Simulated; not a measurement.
# H₅NS₂Si: a spread of methods and bases, part 2 of 2

Gaussian basis; the settings change from run to run. The steps go on from the part before.

### Step 7. PBE0/aug-cc-pVTZ

Options: D4 dispersion, relativity set to scalar.

File in.yaml:

```yaml
crystal:
  periodic: [false, false, false]
  atoms:
    - {symbol: N, position_ang: [-0.158807, 0.853599, -1.136510]}
    - {symbol: Si, position_ang: [0.645488, -0.536497, -0.559613]}
    - {symbol: S, position_ang: [-0.307328, -1.610918, 1.050205]}
    - {symbol: S, position_ang: [-0.236895, -0.087666, 2.442470]}
    - {symbol: H, position_ang: [-1.044310, 0.781362, -1.610901]}
    - {symbol: H, position_ang: [-0.080782, 1.719772, -0.628637]}
    - {symbol: H, position_ang: [1.978280, -0.103641, -0.083915]}
    - {symbol: H, position_ang: [0.711047, -1.550975, -1.642353]}
    - {symbol: H, position_ang: [-1.418093, 0.488665, 2.152052]}
basis:
  gaussian: {orbitals: aug-cc-pVTZ}
hamiltonian: {xc: {name: PBE0}, dispersion: d4, pseudopotentials: {relativity: scalar}}
```

The run is started by

```sh
$ dft run in.yaml --threads 2 --pin off --events-out ev --progress --plain --max-ram 4352MiB
```

Standard output:

```text
Functional definition: PBE0
  name "PBE0"
  cite "Adamo & Barone, J. Chem. Phys. 110, 6158 (1999) doi:10.1063/1.478522"
  cite "Perdew, Burke & Ernzerhof, Phys. Rev. Lett. 77, 3865 (1996) doi:10.1103/PhysRevLett.77.3865"
  parent pbe
  parameter a = 0.25
  parameter kappa = 0.804
  parameter beta = 0.06672455060314922
  exchange = (1 - a)*pbe_x(kappa = kappa, mu = beta*pi^2/3) + a*exact_x
  correlation = pbe_c(beta = beta)
1599 factors; their error is unknown
mean field evaluation 1: about -31171.5483 eV, gradient 6.0e1 eV
mean field evaluation 2: about -31159.4762 eV, gradient 8.9e1 eV
mean field evaluation 4: about -31178.3584 eV, gradient 4.2e0 eV
mean field evaluation 8: about -31178.5328 eV, gradient 2.7e-1 eV
mean field evaluation 16: about -31178.5329 eV, gradient 5.0e-5 eV
mean field -31178.53294071 eV, -1145.7899520025 hartree, gradient 5.0e-5 eV, S^2 0.000000; 0 other end points of the search recorded, 0 dependent functions left out
reference -31178.53299215 eV, -1145.7899538930 hartree; 29, 29 occupied and 282, 282 virtual orbitals, 1599 factors
Total energy: -31178.74294206 eV, -1145.7976694098 hartree
Relativity: scalar
```

It took 8.5 s on 2 threads of Arm Neoverse V2, shared host; peak memory 0.8 GiB.

### Step 8. PBE/def2-mTZVPP

Options: coordinates scaled by 1.25, D3(BJ) with three-body dispersion, high accuracy.

File in.yaml:

```yaml
crystal:
  periodic: [false, false, false]
  atoms:
    - {symbol: N, position_ang: [-0.198508, 1.066998, -1.420637]}
    - {symbol: Si, position_ang: [0.806860, -0.670622, -0.699516]}
    - {symbol: S, position_ang: [-0.384160, -2.013648, 1.312756]}
    - {symbol: S, position_ang: [-0.296119, -0.109583, 3.053088]}
    - {symbol: H, position_ang: [-1.305387, 0.976702, -2.013627]}
    - {symbol: H, position_ang: [-0.100978, 2.149715, -0.785796]}
    - {symbol: H, position_ang: [2.472850, -0.129551, -0.104893]}
    - {symbol: H, position_ang: [0.888809, -1.938718, -2.052942]}
    - {symbol: H, position_ang: [-1.772616, 0.610831, 2.690066]}
basis:
  gaussian: {orbitals: def2-mTZVPP}
hamiltonian: {xc: {name: PBE}, dispersion: d3bjatm}
accuracy: high
output: {forces: true}
```

The command is unchanged.

Standard output:

```text
Functional definition: PBE
  name "PBE"
  cite "Perdew, Burke & Ernzerhof, Phys. Rev. Lett. 77, 3865 (1996) doi:10.1103/PhysRevLett.77.3865"
  parent pbe
  parameter kappa = 0.804
  parameter beta = 0.06672455060314922
  exchange = pbe_x(kappa = kappa, mu = beta*pi^2/3)
  correlation = pbe_c(beta = beta)
2601 factors; integrals over basis functions are off by at most 2.0e-8 eV
mean field evaluation 1: about -31091.5389 eV, gradient 6.5e1 eV
mean field evaluation 2: about -31006.0377 eV, gradient 1.4e2 eV
mean field evaluation 4: about -31096.3459 eV, gradient 3.6e1 eV
mean field evaluation 8: about -31100.4679 eV, gradient 3.0e0 eV
mean field evaluation 16: about -31100.4981 eV, gradient 2.7e-3 eV
mean field evaluation 32: about -31095.0646 eV, gradient 1.2e1 eV
mean field -31100.49808034 eV, -1142.9222237777 hartree, gradient 1.5e-8 eV, S^2 0.000000; 1 other end points of the search recorded, 0 dependent functions left out
the calculation of the forces begins
reference -31100.49808412 eV, -1142.9222239165 hartree; 29, 29 occupied and 101, 101 virtual orbitals, 2601 factors
Total energy: -31100.72700550 eV, -1142.9306366224 hartree
Atom 0 at    -0.198508     1.066998    -1.420637 Å, force    -1.169375     0.875353     0.404929 eV/Å
Atom 1 at     0.806860    -0.670622    -0.699516 Å, force    -0.561289     0.995128    -0.284038 eV/Å
Atom 2 at    -0.384160    -2.013648     1.312756 Å, force     1.005995     3.049299     0.062212 eV/Å
Atom 3 at    -0.296119    -0.109583     3.053088 Å, force    -3.067788    -0.349114    -2.522103 eV/Å
Atom 4 at    -1.305387     0.976702    -2.013627 Å, force     4.157222     0.238117     2.799866 eV/Å
Atom 5 at    -0.100978     2.149715    -0.785796 Å, force    -0.696642    -4.483239    -2.136435 eV/Å
Atom 6 at     2.472850    -0.129551    -0.104893 Å, force    -2.613463    -0.737996    -0.976039 eV/Å
Atom 7 at     0.888809    -1.938718    -2.052942 Å, force    -0.161891     2.031032     1.987441 eV/Å
Atom 8 at    -1.772616     0.610831     2.690066 Å, force     3.107229    -1.618580     0.664167 eV/Å
Dipole moment:    -0.078933     0.371941    -0.391575 e Å
```

Wall time 7.5 s (2 threads of Arm Neoverse V2, shared host).

Largest force 5.018 eV/Å, dipole 2.62 D.

### Step 9. r2SCAN50/STO-3G

Options: D4 dispersion, relativity set to scalar.

File in.yaml:

```yaml
crystal:
  periodic: [false, false, false]
  atoms:
    - {symbol: N, position_ang: [-0.158807, 0.853599, -1.136510]}
    - {symbol: Si, position_ang: [0.645488, -0.536497, -0.559613]}
    - {symbol: S, position_ang: [-0.307328, -1.610918, 1.050205]}
    - {symbol: S, position_ang: [-0.236895, -0.087666, 2.442470]}
    - {symbol: H, position_ang: [-1.044310, 0.781362, -1.610901]}
    - {symbol: H, position_ang: [-0.080782, 1.719772, -0.628637]}
    - {symbol: H, position_ang: [1.978280, -0.103641, -0.083915]}
    - {symbol: H, position_ang: [0.711047, -1.550975, -1.642353]}
    - {symbol: H, position_ang: [-1.418093, 0.488665, 2.152052]}
basis:
  gaussian: {orbitals: STO-3G}
hamiltonian: {xc: {name: r2SCAN50}, dispersion: d4, pseudopotentials: {relativity: scalar}}
```

Same command.

Standard output:

```text
Functional definition: r2SCAN50
  name "r2SCAN50"
  cite "Bursch, Neugebauer, Ehlert & Grimme, J. Chem. Phys. 156, 134105 (2022) doi:10.1063/5.0086040"
  cite "Furness, Kaplan, Ning, Perdew & Sun, J. Phys. Chem. Lett. 11, 8208 (2020) doi:10.1021/acs.jpclett.0c02405"
  cite "Furness, Kaplan, Ning, Perdew & Sun, J. Phys. Chem. Lett. 11, 9248 (2020) doi:10.1021/acs.jpclett.0c03077"
  parent r2scan
  parameter a = 0.5
  parameter k0 = 0.174
  parameter k1 = 0.065
  parameter a1 = 4.9479
  exchange = (1 - a)*r2scan_x(k0 = k0, k1 = k1, a1 = a1) + a*exact_x
  correlation = r2scan_c
427 factors; integrals over basis functions are off by at most 3.2e-5 eV
mean field evaluation 1: about -30825.1941 eV, gradient 1.9e1 eV
mean field evaluation 2: about -30826.2223 eV, gradient 1.0e1 eV
mean field evaluation 4: about -30826.5253 eV, gradient 2.5e-1 eV
mean field evaluation 8: about -30826.5487 eV, gradient 1.3e-3 eV
mean field -30826.54871424 eV, -1132.8547702632 hartree, gradient 3.2e-5 eV, S^2 0.000000; 0 other end points of the search recorded, 0 dependent functions left out
reference -30826.54871780 eV, -1132.8547703938 hartree; 29, 29 occupied and 8, 8 virtual orbitals, 427 factors
Total energy: -30826.62793504 eV, -1132.8576815738 hartree
Relativity: scalar
```

Run time: 1.3 s. Hardware: 2 threads of Arm Neoverse V2, shared host.

### Step 10. r2SCAN0/cc-pVTZ

Options: a point charge of 2.00 e beside it.

Changes to in.yaml since step 9:

```diff
@@ -13,3 +13,3 @@
 basis:
-  gaussian: {orbitals: STO-3G}
-hamiltonian: {xc: {name: r2SCAN50}, dispersion: d4, pseudopotentials: {relativity: scalar}}
+  gaussian: {orbitals: cc-pVTZ, point_charges: [{charge: 2.00, position_ang: [6.754, -0.521, -0.197]}]}
+hamiltonian: {xc: {name: r2SCAN0}}
```

Same command.

Standard output:

```text
Functional definition: r2SCAN0
  name "r2SCAN0"
  cite "Bursch, Neugebauer, Ehlert & Grimme, J. Chem. Phys. 156, 134105 (2022) doi:10.1063/5.0086040"
  cite "Furness, Kaplan, Ning, Perdew & Sun, J. Phys. Chem. Lett. 11, 8208 (2020) doi:10.1021/acs.jpclett.0c02405"
  cite "Furness, Kaplan, Ning, Perdew & Sun, J. Phys. Chem. Lett. 11, 9248 (2020) doi:10.1021/acs.jpclett.0c03077"
  parent r2scan
  parameter a = 0.25
  parameter k0 = 0.174
  parameter k1 = 0.065
  parameter a1 = 4.9479
  exchange = (1 - a)*r2scan_x(k0 = k0, k1 = k1, a1 = a1) + a*exact_x
  correlation = r2scan_c
1330 factors; their error is unknown
mean field evaluation 1: about -31114.9390 eV, gradient 5.2e1 eV
mean field evaluation 2: about -31109.7700 eV, gradient 6.8e1 eV
mean field evaluation 4: about -31120.0188 eV, gradient 2.8e0 eV
mean field evaluation 8: about -31120.0390 eV, gradient 5.7e-2 eV
mean field evaluation 16: about -31120.0922 eV, gradient 3.6e-5 eV
mean field -31120.09221089 eV, -1143.6422947941 hartree, gradient 3.6e-5 eV, S^2 0.000000; 0 other end points of the search recorded, 0 dependent functions left out
reference -31120.09222010 eV, -1143.6422951326 hartree; 29, 29 occupied and 173, 173 virtual orbitals, 1330 factors
Total energy: -31120.09222010 eV, -1143.6422951326 hartree
```

Run time: 7.5 s. Hardware: 2 threads of Arm Neoverse V2, shared host.

### Step 11. All runs side by side

| level | charge | multiplicity | geometry | functions | energy (eV) | time |
| --- | --- | --- | --- | --- | --- | --- |
| CCSD/pcseg-2 | 0 | 1 | relaxed | 202 | -31080.625 | 26 s |
| PBE/6-31G | 0 | 1 | shaken | 58 | -31096.357 | 1.2 s |
| RPA/def2-mTZVP | 0 | 3 | scaled, point charge | 100 | -31071.140 | 4.2 s |
| RPBE/pcseg-2 | 0 | 1 | relaxed | 202 | -31122.524 | 2.4 s |
| HSE06/x2c-TZVPPall | 0 | 1 | relaxed | 227 | -31186.538 | 4.4 s |
| PBE0/aug-cc-pVTZ | 0 | 1 | relaxed | 311 | -31178.743 | 8.5 s |
| PBE/def2-mTZVPP | 0 | 1 | scaled | 130 | -31100.727 | 7.5 s |
| r2SCAN50/STO-3G | 0 | 1 | relaxed | 37 | -30826.628 | 1.3 s |
| r2SCAN0/cc-pVTZ | 0 | 1 | relaxed, point charge | 202 | -31120.092 | 7.5 s |

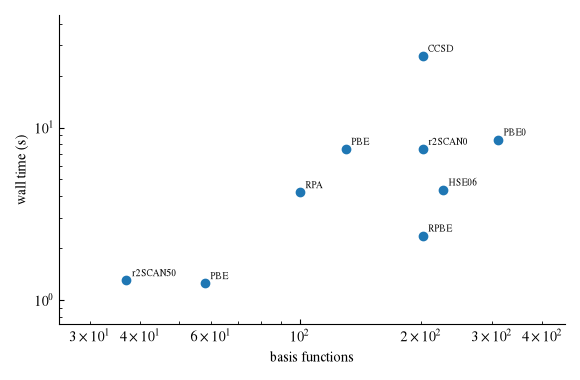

Wall time against the number of basis functions (shared host).

### Step 12. What came out

The summary covers parts 1 to 2.

| quantity | value |
| --- | --- |
| runs | 9 |
| quickest | PBE/6-31G, 1.2 s |
| slowest | CCSD/pcseg-2, 26 s |
| spread of total energies, same state and geometry | 359.9 eV |

What this shows: Run time spans a factor of 21, from PBE/6-31G to CCSD/pcseg-2. The jobs differ in tasks and options as well as level. The totals spread over 360 eV; they can't be compared across methods or bases. Some of these runs are scalar-relativistic and others not, which shifts the totals of all-electron atoms past neon by eV; core potentials, where a basis has them, take the core out of the total altogether.
